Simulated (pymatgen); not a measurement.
# Site occupancy in a powder pattern: Cs for Na in NaClO₄

NaClO₄ in the orthorhombic space group Cmcm, a = 7.085 Å, b = 6.526 Å and c = 7.048 Å. Kinematic patterns for neutrons of 2.52 Å, with 40 % of the Na atoms replaced at random by Cs. Each pattern is scaled to its strongest line.

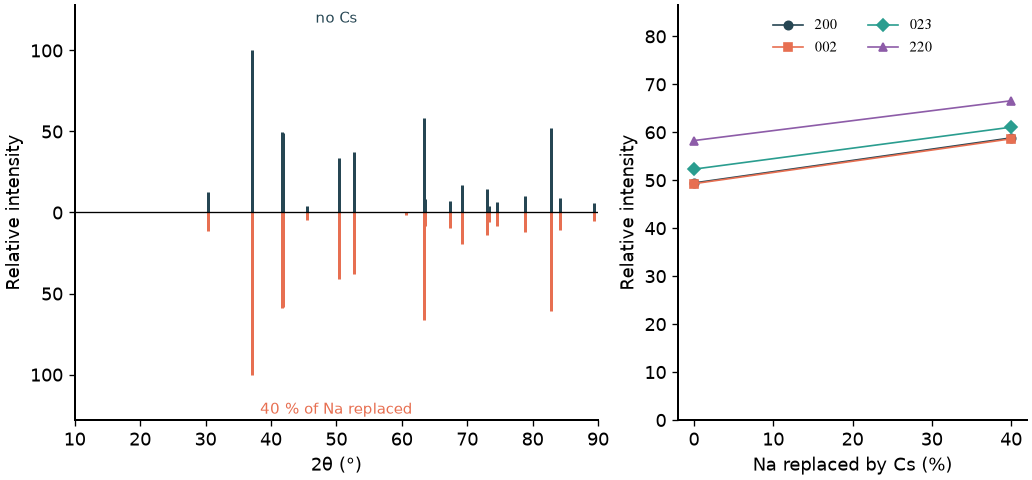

(200) at 41.67° changes most, from 49 % of the strongest line to 59 %. For neutrons Na has a scattering length of 3.6 fm and Cs one of 5.4 fm, so the site's average goes to 4.3 fm. The cell was kept fixed, so the lines stay where they are; in a real solid solution the lattice constants would change too and shift them.

Values given without a source come from calculations.

Run times and hardware (pymatgen, neutron powder pattern, NaClO4): 2 runs, 1.5 s each, on 1 thread of Arm Neoverse V1, shared host.
